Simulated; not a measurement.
**Run report: Rh, single-point calculation**

Rh (5 atoms in the cell), computed with DFT LDA, scalar-relativistic, plane waves, PAW, no spin polarisation.

The structure derives from a Materials Project entry. It belongs to a series of runs on one base structure; here: band edges of the strained film's bulk.

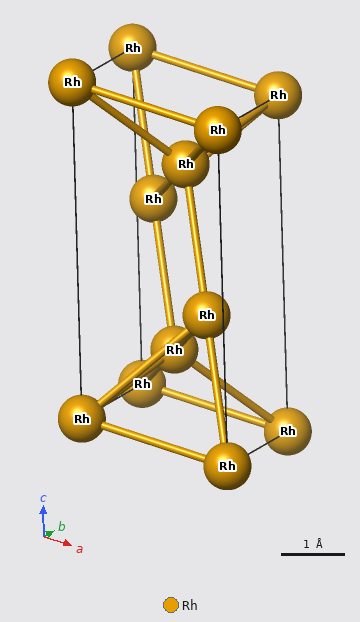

The input geometry (ball-and-stick view of the reduced cell, seen slightly off an axis). Near neighbours in the crystal (not all of them lie inside the picture): Rh has 12 Rh at 2.51 to 2.66 Å.

Results in brief

| quantity | value |
| --- | --- |
| outcome | converged |
| space group (tolerance 0.01 Å) | I4/mmm (139) |
| electrons treated | 85 |
| free energy | −31392.4510 eV |
| Fermi energy | 25.081 eV |
| gap on the k-point mesh | none (metallic) |
| pressure | 25.17 GPa |
| largest force (length of the vector) | under 0.001 eV/Å |
| hardware | 8 threads of AMD EPYC (Zen 3), 189 GiB of memory available, shared host |
| wall time | 21 s (CPU time 98 s) |
| peak memory | 0.95 GiB |

Input
```yaml
crystal:
  lattice:
    - [5.6033812138, 2.332e-07, 0.0020548635]
    - [2.332e-07, 5.6033814463, -0.0012715511]
    - [-1.6802769332, -0.5607945519, 1.9812307116]
  atoms:
    - { symbol: Rh, position: [0.0, 0.0, 0.0] }
    - { symbol: Rh, position: [0.2, 0.4, 0.0] }
    - { symbol: Rh, position: [0.4, 0.8, 0.0] }
    - { symbol: Rh, position: [0.6, 0.2, 0.0] }
    - { symbol: Rh, position: [0.8, 0.6, 0.0] }
basis:
  ecutwfc: 420
kpoints:
  mp_grid: { grid: [6, 6, 17] }
hamiltonian:
  xc: lda
scf:
  occupations: { method: gaussian, width: 0.1 }
output:
  forces: true
  stress: true
  eigenvalues: true
```

Command:
```bash
dft run input.yaml --threads 8 --pin off --max-ram 20480MiB --backend cpu --events-out ev --progress --plain --runs-dir out
```

Log
```
Engine: dft, x86_64-unknown-linux-gnu
Pseudopotentials: kind: paw
Pseudopotential: Rh, paw, valence charge 17, recommended cutoff 420 eV (normal), Rh.paw
Functional definition: SPW92
  exchange = slater_x
  correlation = pw_c
Crystal: 5 atoms, lattice volume = 62.222 Å³
Basis set: ecut = 420 eV, 1229 PW (Γ)
Bands: 51, of which v1, the nominal top of the filled ones, is band 43 counted from 1 (42 counted from 0)
Symmetry: 10 space group operations
Space group: P-1 (ITA 2), of the structure as read, at distance tolerance 4.0e-5 Å
k-points: 308 of 612
Non-local potential: Rh, projectors of the file, l = 0: 3, l = 1: 2, l = 2: 2, l = 3: 1
PAW form: soft (Blöchl's): semilocal exchange-correlation on the pseudo side does not see the compensation charge
PAW frozen core: Rh, regenerated for the run's functional, and the local potential with it (the file was generated under x = pbe(κ = 0.804, μ = 0.2195149727645171), c = pbe(β = 0.06672455060314922))
PAW one-centre angular grid: Rh, 590 points (default); XC on 64 Gauss nodes
Initial density: superposition of atomic densities (neutral atoms: chi_scale 0, normalization atom), corrected by the library's trained network
Initial wavefunctions: pseudopotential atomic-orbital guess
Functional: x = slater, c = lda
SCF iter   1: F=—  HF=-31392.461941 eV  |F-HF|=—  |Δ(HF+E_count)|=         —  Δρ=1.10e-2  dr2=4.09e-2  ethr=1.77e-3  ⟨swp⟩=5.6  Hψ=52731  notcnv=0  defer=20
preconditioner: auto → Kerker (q_TF=auto, 2.874 Å⁻¹)  [metal: Δε(μ)=0.001 eV  Ē_g=7.156 eV  σ=0.100 eV  W_gap=0.01  n_scr=20 (ndim 8)  ℏωp=31.6 eV  f_vac=0.000  D(μ)=6.09/eV (n_scr^D=78)]
SCF iter   2: F=—  HF=-31392.453669 eV  |F-HF|=—  |Δ(HF+E_count)|=   8.27e-3  Δρ=5.47e-3  dr2=8.29e-3  ethr=4.81e-5  ⟨swp⟩=2.4  Hψ=23742  notcnv=0  defer=24
SCF iter   3: F=—  HF=-31392.451028 eV  |F-HF|=—  |Δ(HF+E_count)|=   2.64e-3  Δρ=8.68e-4  dr2=1.05e-4  ethr=9.75e-6  ⟨swp⟩=2.0  Hψ=22053  notcnv=0  defer=24
SCF iter   4: F=—  HF=-31392.451037 eV  |F-HF|=—  |Δ(HF+E_count)|=   9.05e-6  Δρ=1.07e-4  dr2=2.20e-6  ethr=1.23e-7  ⟨swp⟩=2.4  Hψ=28255  notcnv=0  defer=24
SCF iter   5: F=—  HF=-31392.451020 eV  |F-HF|=—  |Δ(HF+E_count)|=   1.76e-5  Δρ=1.85e-5  dr2=9.72e-8  ethr=2.58e-9  ⟨swp⟩=2.0  Hψ=17292  notcnv=0  defer=24
SCF iter   6: F=-31392.451020 eV  HF=-31392.451020 eV  |F-HF|=8.55e-10  |Δ(HF+E_count)|=   4.13e-9  Δρ=3.96e-6  dr2=4.04e-9  ethr=1.14e-10  ⟨swp⟩=5.8  Hψ=63028  notcnv=0
SCF 1 converged in 6 iterations: F = -31392.451020 eV  dr2 = 4.04e-9
  greatest PAW one-centre occupation: 1.000 electrons in one spin orbital (limit 2), on the Rh atom at site 4 (counted from 0), in its partial waves of l = 0
SCF converged after 6 iterations
Free energy (F): -31392.451020 eV
Harris-Foulkes:  -31392.451020 eV  (|F-HF|=8.55e-10)
Internal energy: -31392.420356 eV  (E = F + TS)
E sigma→0 (E₀):  -31392.435688 eV
Entropy (-TS):   -0.030663 eV (-6.133 meV/atom)
Fermi energy:    25.080884 eV
--- Per-component energies (eV) ---
  E_band       = -226.516537
  E_kinetic    = 2888.393779
  E_local      = -7241.115944  (includes V_loc(G=0)·N_el)
  E_nonlocal   = 1803.575299
  E_hartree    = 2548.175182
  E_xc         = -1111.195520
  E_vxc        = -1401.460846  (∫ρ·V_xc dr)
  E_paw        = -17320.842716  (= ΣΔE_a)
  E_vpaw       = -1372.261651  (= ΣTr[D̂ρ^β])
  E_aug_tail   = 0.003712  (compensation charges beyond the density's cutoff)
  E_ewald      = -12962.526560
  E_core_change = 3.112411  (= ΣΔE_core)
  E_smearing   = -0.030663  (= −TS)
  E_closure    = 0.000000  (closes the sum)
  Σ components = -31392.451020   (vs F -31392.451020, Δ=0.00e0)
--- Forces (eV/Å), atoms counted from 1 ---
  atom   1  Rh    -0.00000000     0.00000000     0.00000000
  atom   2  Rh     0.00000000     0.00000000     0.00000000
  atom   3  Rh     0.00000000     0.00000000     0.00000000
  atom   4  Rh     0.00000000    -0.00000000     0.00000000
  atom   5  Rh    -0.00000000     0.00000000    -0.00000000
  max |Σ_I F_I| component: 4.58e-26 eV/Å
--- Stress (GPa, compression-positive) ---
       37.547769       0.090524       0.018994
        0.090524      37.987048      -0.011598
        0.018994      -0.011598      -0.014378
  P = ⅓ Tr σ = 25.1735 GPa (251.735 kbar)
--- Band table (eV; the first three rows and the last of 308) ---
  k-point 0: bands = ["-53.9572", "-53.7725", "-53.7725", "-53.7475", "-53.7475", "-22.2472", "-22.2472", "-22.1543", "-22.1543", "-21.7092", "-21.7092", "-21.5934", "-21.5934", "-21.5826", "-21.5826", "-21.5703", "-21.5703", "-21.3798", "-21.2994", "-21.2964", "16.2888", "19.0031", "19.0031", "19.1040", "19.1040", "20.2471", "20.2471", "20.5446", "20.6008", "20.6008", "21.9898", "21.9898", "22.0124", "22.0124", "22.0416", "22.0439", "22.6243", "22.6243", "22.6672", "22.6672", "22.9547", "24.7852", "25.2999", "25.2999", "25.5825", "25.5825", "26.8359", "26.8359", "30.0749", "30.0749", "35.2405"]
  k-point 1: bands = ["-53.9512", "-53.7761", "-53.7664", "-53.7557", "-53.7402", "-22.2423", "-22.2293", "-22.1990", "-22.1181", "-21.7591", "-21.6642", "-21.6164", "-21.6101", "-21.5964", "-21.5742", "-21.5620", "-21.5552", "-21.4120", "-21.3082", "-21.3052", "16.4664", "18.9770", "19.0481", "19.1685", "19.1841", "19.7122", "20.3321", "20.4459", "20.7563", "20.8301", "21.8747", "21.8812", "21.8924", "22.0123", "22.1454", "22.1477", "22.2464", "22.4425", "22.8117", "23.0168", "23.4585", "24.8207", "24.8208", "25.2634", "25.4543", "25.6025", "26.7668", "27.5377", "28.9597", "31.3048", "34.5387"]
  k-point 2: bands = ["-53.9342", "-53.7768", "-53.7638", "-53.7587", "-53.7349", "-22.2340", "-22.2149", "-22.1974", "-22.1105", "-21.8086", "-21.6515", "-21.6258", "-21.6219", "-21.6153", "-21.5717", "-21.5579", "-21.5522", "-21.5033", "-21.3333", "-21.3304", "16.9721", "18.9926", "19.0254", "19.2816", "19.3287", "19.5328", "20.0473", "20.1728", "20.8705", "20.8925", "21.6038", "21.8240", "21.8296", "22.0167", "22.2529", "22.3528", "22.4387", "22.4523", "22.4545", "23.6062", "23.8052", "24.4521", "24.9238", "25.3312", "25.4570", "25.4901", "26.7844", "27.9218", "28.5470", "32.2956", "34.5624"]
  k-point 307: bands = ["-53.7932", "-53.7757", "-53.7651", "-53.7543", "-53.6868", "-22.3272", "-22.1685", "-22.1630", "-22.1503", "-22.1192", "-21.9034", "-21.8975", "-21.7879", "-21.7157", "-21.6653", "-21.6240", "-21.5141", "-21.4944", "-21.4772", "-21.4481", "17.7230", "18.2502", "18.9027", "19.1822", "19.3323", "19.3372", "20.1057", "20.2080", "20.2587", "20.6387", "21.3286", "21.6358", "21.8495", "22.1089", "22.6142", "23.0003", "23.3062", "23.6874", "24.7702", "25.2473", "25.3724", "25.4381", "25.5334", "25.5340", "26.9889", "27.3613", "28.8630", "29.5531", "30.1326", "32.1487", "34.9014"]
```

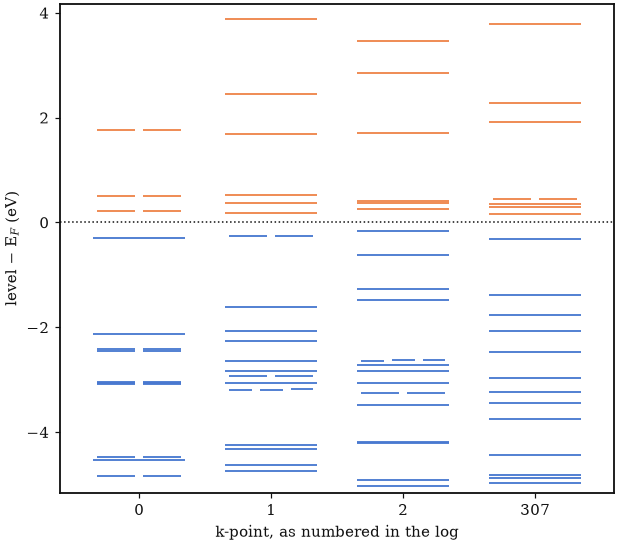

Kohn–Sham levels near the Fermi level (dotted) at the few k-points that the log prints; levels within 0.02 eV of each other stand side by side. The system is metallic on the full mesh.
